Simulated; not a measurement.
# Optical response of Li₂PbSiS₄

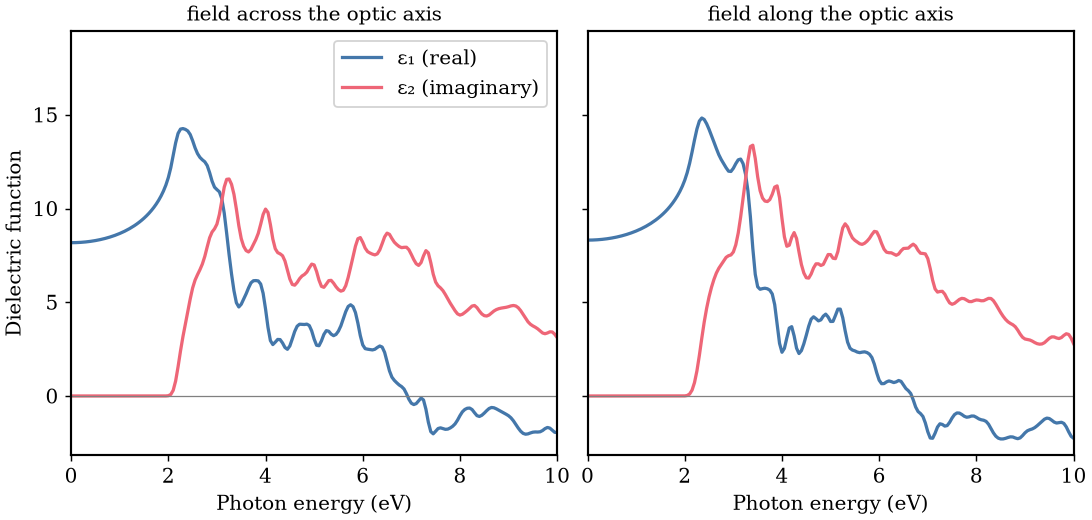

Li₂PbSiS₄ (space group I4̄2m, No. 121), with a = 6.462 Å and c = 7.733 Å. The run used LDA, for independent particles, on a mesh of 6 × 6 × 6 k-points, with Gaussian lines of 0.17 eV full width.

With the ions held still, the dielectric constant at zero frequency is 8.18 with the field across the optic axis; its root, 2.86, is the refractive index between the lattice vibrations and the gap. ε₂ is largest at 3.2 eV, where it reaches 11.6, with further clear peaks at 4.0, 5.9 and 6.5 eV. ε₁ turns negative at 6.9 eV. With the field along the optic axis, ε₁ starts from 8.31 (an index of 2.88). ε₂ is largest at 3.4 eV, where it reaches 13.4, with further clear peaks at 3.9 and 5.3 eV. ε₁ turns negative at 6.7 eV. The smallest vertical gap on the mesh is 2.26 eV.

Small bumps, above all near the onset, can be left over from the k-mesh. The attraction between electron and hole is left out; it would move strength to lower energies. Local fields are left out too. LDA as a rule gives too small a gap, while the missing spin–orbit coupling, sizeable for Pb, as a rule widens it.

Values given without a source come from calculations.

Run time: 58 s on 4 threads of Arm Neoverse V2, shared host (SCF and optical response, LDA, Li2SiPbS4, 8 atoms, k-mesh 5×5×5, cutoff 420 eV, dense mesh 6×6×6).
